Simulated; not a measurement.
# How the atoms of BaC₂ vibrate

BaC₂ in the trigonal space group R3̄m. Drawn are three of the zone-centre modes. The arrows give direction and relative size of each atom's displacement. Modes computed with PBEsol by linear response, at the computed lattice constants.

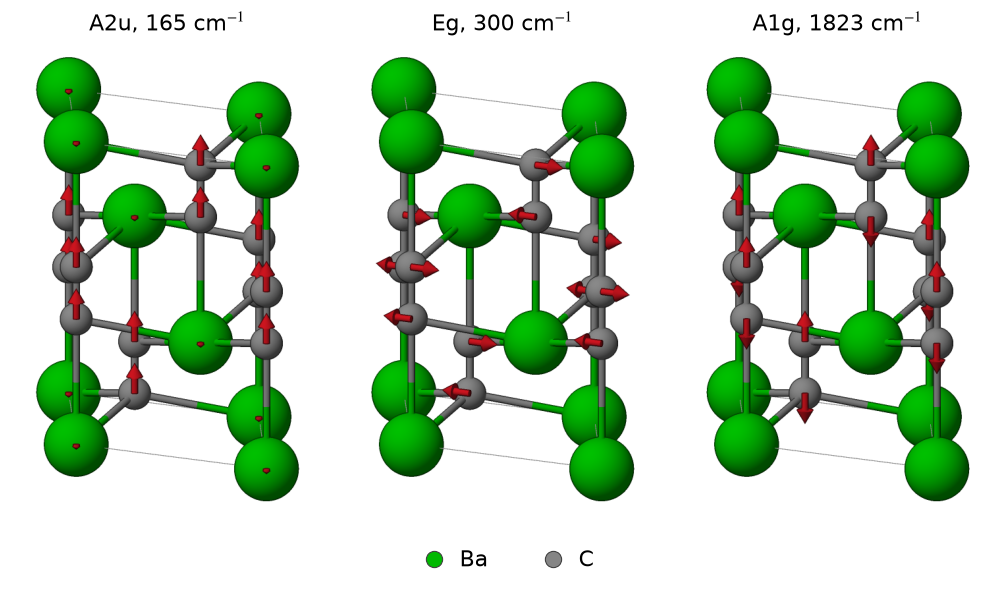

- The A2u mode at 165 cm⁻¹: C has 85 % of the kinetic energy. It absorbs infrared light.
- The Eg mode at 300 cm⁻¹ is twofold, so the motion can also point elsewhere; in it the Ba atom stays at rest and the C atoms move. It absorbs no infrared light.
- The A1g mode at 1823 cm⁻¹: only C atoms move. It absorbs no infrared light.
- For polar vibrations these are the transverse frequencies; the longitudinal partner, which the crystal's own electric field lifts, lies higher.

The run says nothing on whether this crystal structure is the stable one.

Cost of the run (DFPT phonons, PBEsol, BaC2, 3 atoms, k-mesh 9×9×9, cutoff 420 eV): 47 s of wall time on 4 threads of Arm Neoverse V1, shared host.
